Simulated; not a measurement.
# C_S in MgSc2S4 (Fd-3m), charge 0, part 2 of 2

One charge state (0) of a substitutional impurity in MgSc2S4 (Fd-3m), run in a cell of 56 host atoms with 1 S taken out and 1 C put in.

Plane-wave PAW DFT, PBEsol; relaxation and single points of a defect supercell.

So far: The structure; Relaxing the atoms, PBEsol.

## Step 3: Single point on the relaxed structure

Level of this step: plane-wave PAW DFT, PBEsol; single point of a neutral defect supercell on the structure relaxed with PBEsol.

The relaxed structure is kept and the sampling changed to a 2×2×2 shifted mesh. This run also reports how far each state near the gap is spread.

The sampling is now a 2×2×2 shifted mesh.

Contents of q0.point/input.yaml:

```yaml
crystal:
  checkpoint: "../q0.relax_smeared.run"
  host: checkpoint
basis:
  ecutwfc: 420
  xc_grid: 2
hamiltonian:
  xc: pbesol
kpoints:
  mp_grid: { grid: [2, 2, 2], shift: [0.5, 0.5, 0.5] }
scf:
  occupations: { method: fermi_dirac, width: 0.01 }
  max_iter: 60
output:
  forces: true
  eigenvalues: true
  charged_corrections:
    epsilon: 6.61
    static_epsilon: 15.67
    defect_position: [0.383083, 0.616917, 0.616917]
  eigenstates: { localisation: true }
  populations: true
  band_densities: [{ bands: [v1, v1] }, { bands: [c1, c1] }]
  write_density: true
  write_potential: true
  volumetric_format: npy
checkpoint:
  read: "../q0.relax_smeared.run"
  write: "../q0.point.run"
  compress: false
  write_wavefunctions: false
  write_every: 100000
```

Command:

```sh
$ dft run input.yaml --threads 4 --pin off --max-ram 7536MiB --backend cpu --events-out ev --progress --plain --runs-dir out
```

Numbers of over 12 decimals in the logs are rounded to 6 here.

The program printed:

```text
[...]
crystal.checkpoint: the structure is that of <dir>, a `relax` run, at its step 7: its result, under pbesol at a charge of 0 e; 56 atoms read, 0 with a starting moment; crystal.structure_sha256 for this input is
[...]
Crystal: 56 atoms, lattice volume = 1184.527 Å³
Basis set: ecut = 420 eV, 23031 PW (Γ), exchange–correlation on 144×144×144 points (8 copies of the dense FFT grid, shifted against one another)
Bands: 279, of which v1, the nominal top of the filled ones, is band 223 counted from 1 (222 counted from 0)
Symmetry: 1 space group operations
[...]
k-points: 4 of 8 (time reversal used)
[...]
Stability of the state it starts from, as read at its close in the unpolarized treatment: not read negative (Ritz values of 1 − χ₀K, real part plus size of imaginary part, from 1.9 to 3.0, by its mixing steps under no symmetry)
[...]
SCF iter  19: F=-76852.118300 eV  HF=-76852.118300 eV  |F-HF|=8.09e-8  |Δ(HF+E_count)|=   1.38e-8  Δρ=1.72e-6  dr2=9.47e-8  ethr=2.24e-11  ⟨swp⟩=13.2  Hψ=7577  notcnv=0
SCF 1 converged in 19 iterations: F = -76852.118300 eV  dr2 = 9.47e-8
[...]
SCF converged after 19 iterations
Free energy (F): -76852.118300 eV
[...]
Internal energy: -76852.107879 eV  (E = F + TS)
E sigma→0 (E₀):  -76852.113090 eV
Entropy (-TS):   -0.010421 eV (-0.186 meV/atom)
Fermi energy:    5.889059 eV
[...]
--- Forces (eV/Å), atoms counted from 1 ---
  atom   1  Mg     0.00907628     0.00881213     0.00977541
  atom   2  Mg     0.01741255    -0.04283204    -0.04489918
  [... 3 atoms left out ...]
  atom   6  Mg     0.00957705     0.01084741     0.01110594
  [... 5 atoms left out ...]
  atom  12  Sc    -0.11830684    -0.09233724    -0.09385918
  atom  13  Sc     0.05314590    -0.10659467     0.11880560
  [... 4 atoms left out ...]
  atom  18  Sc     0.05072929     0.11877632    -0.09630621
  [... 7 atoms left out ...]
  atom  26  C      0.01550836     0.04656655     0.03471950
  [... 2 atoms left out ...]
  atom  29  S     -0.03005607    -0.05220458    -0.00577578
  atom  30  S     -0.03189512    -0.00880557    -0.05437150
  [... 9 atoms left out ...]
  atom  40  S      0.06901299    -0.00115549     0.01945623
  atom  41  S     -0.00957281     0.06169444     0.05824136
  [... 13 atoms left out ...]
  atom  55  S      0.07377171     0.01698815     0.00207222
  [... 1 atom left out ...]
  max |Σ_I F_I| component: 1.00e-4 eV/Å
--- Band table (eV) ---
[...]
[... further k-points left out ...]
--- Löwdin populations: 56 sites ---
  site symbol       q [e]
     0     Mg      8.5574
     1     Mg      8.5607
  [... 3 atoms left out ...]
     5     Mg      8.5655
  [... 5 atoms left out ...]
    11     Sc     10.1902
    12     Sc     10.2072
  [... 4 atoms left out ...]
    17     Sc     10.2061
  [... 7 atoms left out ...]
    25      C      4.9718
  [... 2 atoms left out ...]
    28      S      6.7033
    29      S      6.7034
  [... 9 atoms left out ...]
    39      S      6.6748
    40      S      6.6799
  [... 13 atoms left out ...]
    54      S      6.6745
  [... 1 atom left out ...]
  spilling = 0.004943 (of n_electrons = 446.000000)
--- Band densities, each state counted as filled ---
  window                                       electrons  max residual (eV)  cut levels
  bands: [v1, v1]                               2.000000             7.2e-9           0
  bands: [c1, c1]                               2.000000             1.8e-7           0
```

Wall time 89 s (4 threads of Intel Xeon 6975P-C (Granite Rapids), shared host); peak memory 5.4 GiB.

Under PBEsol at a 2×2×2 shifted mesh the largest force component on this structure is 0.12 eV/Å, so it isn't at rest in these settings.

States next to the filling edge at the first k-point, on the run's own zero (eigenstates.tsv). The participation number counts the atoms that a state is spread over, of 56; bands count from 0.

| spin | band | energy (eV) | occupation | participation | largest share on | share |
| --- | --- | --- | --- | --- | --- | --- |
| both | 217 | 5.282 | 2.00 | 25.2 | C26 | 0.11 |
| both | 218 | 5.415 | 2.00 | 32.0 | S30 | 0.06 |
| both | 219 | 5.530 | 2.00 | 20.4 | C26 | 0.15 |
| both | 220 | 5.582 | 2.00 | 27.8 | C26 | 0.09 |
| both | 221 | 5.696 | 2.00 | 4.9 | C26 | 0.44 |
| both | 222 | 5.815 | 2.00 | 16.1 | C26 | 0.21 |
| both | 223 | 5.914 | 0.16 | 7.4 | C26 | 0.34 |
| both | 224 | 7.726 | 0.00 | 34.2 | Sc11 | 0.05 |
| both | 225 | 7.837 | 0.00 | 23.6 | Sc16 | 0.09 |
| both | 226 | 7.841 | 0.00 | 27.2 | Sc24 | 0.06 |
| both | 227 | 7.996 | 0.00 | 27.9 | Sc23 | 0.08 |

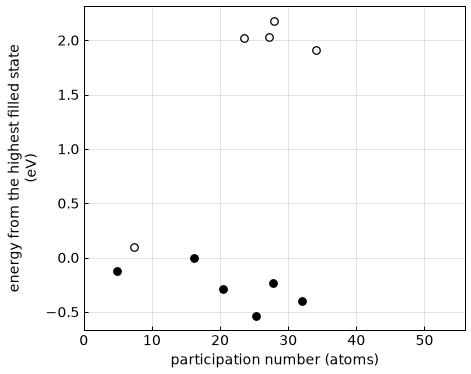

States next to the filling edge at the first k-point: energy against spread. Filled marks are occupied, open marks empty.

Valence electrons by atom (Löwdin), nearest atoms first, with the excess over far atoms of the same element, which can also hold differences between inequivalent host sites (the log counts sites from 0):

| atom | distance from the centre (Å) | electrons | excess |
| --- | --- | --- | --- |
| C26 | 0.25 | 4.972 | - |
| Mg6 | 1.97 | 8.565 | 0.006 |
| Sc13 | 2.35 | 10.207 | 0.035 |
| Sc18 | 2.35 | 10.206 | 0.034 |
| Sc12 | 2.37 | 10.190 | 0.018 |
| S55 | 3.48 | 6.674 | -0.024 |
| S40 | 3.49 | 6.675 | -0.024 |
| S41 | 3.54 | 6.680 | -0.019 |

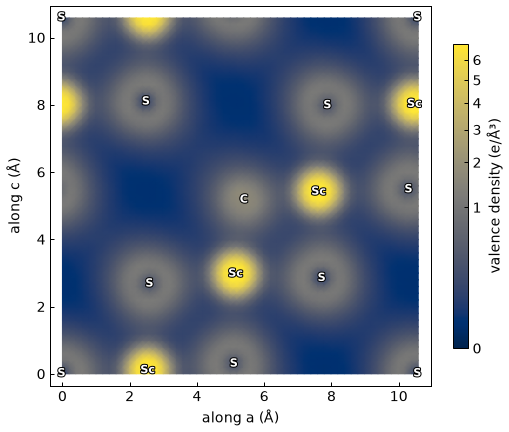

Valence density in the ac plane at fractional y = 0.617, through the centre, with atoms of Sc and C and S within 0.45 Å of it. It is the smooth field of the valence electrons, not physical close to the nuclei. The colour scale is stretched toward low values.

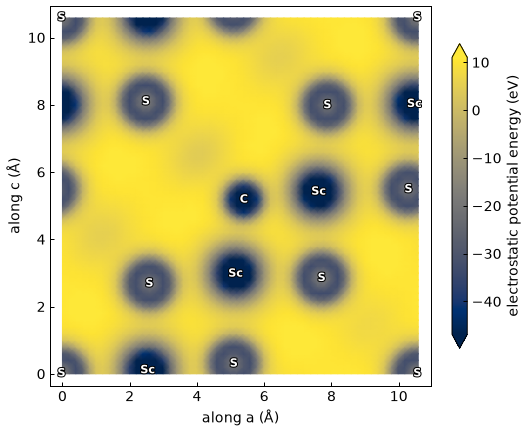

Electrostatic potential energy in the ac plane at fractional y = 0.617, through the centre, with atoms of Sc and C and S within 0.45 Å of it. With pseudopotentials it is smooth inside the atoms' cores, unlike the true potential.

From the caveats of place-levels on the PBEsol run of this state at a 2×2×2 shifted mesh, each cut to its opening words:

- charge 0: its displacements don't fall off away from the defect: farther atoms stand 0.016 Å off the host's places

## Step 4: Results

```json
{
 "charge": "0",
 "total moment": "none, the run has no spin polarisation",
 "energy over the lowest state of this charge, uncorrected": "0.32 eV",
 "energy gained in the first finished relaxation of this state as set up": "1.34 eV, from the randomly displaced start",
 "largest displacement from the ideal sites": "0.46 Å",
 "neighbours of C26": "Sc 2.22, Sc 2.22, Mg 2.22, Sc 2.26, S 3.29, S 3.29, S 3.34 Å",
 "move of C26 off its site": "0.24 Å",
 "states at the filling edge": "filled in part"
}
```

**Reading.** At charge 0 the cell relaxes by 1.34 eV from its start (a figure that depends in part on that start) in its first finished relaxation; after the last one (PBEsol) atoms stand up to 0.46 Å from the ideal sites. place-levels (PBEsol) holds charge 0 at 2 μB (lowest) and 0 μB (0.32 eV over the lowest), and puts (0/−1) at 0.45 eV above the valence top, with a gap of 1.46 eV. Another run of this charge, with another spin or start, lies 0.32 eV lower under PBEsol at a 2×2×2 shifted mesh, so this is not the ground state. The energy fell by 1.339 eV from the randomly displaced start; against the sites as typed, Mg6 ends farthest off, by 0.46 Å, once the mean shift is taken out. Under PBEsol at a 2×2×2 shifted mesh, some levels at the filling edge are filled in part, under a smearing of 0.01 eV. Fixed occupations did not converge here, and a width of 0.01 eV did. Keep in mind: PBEsol makes the gap too small and tends to spread out bound carriers; force components of up to 0.12 eV/Å remain in a run at the final settings.

[Logs are printed without paths, hosts, clocks, repeated set-up lines and the standing remarks that a program may print on its own settings, such as how far it seeks lower states.]

[Hosts, paths, dates, database ids (printed as entryN), source tags and the programs' standing remarks are cut or masked in the printed files.]

[A defect's name tells the site on which it was built; relaxed atoms can leave that site.]

[For some hosts the program warned that the k-mesh of the response run may be too coarse for force constants and the static dielectric constant; such warnings are not shown here.]
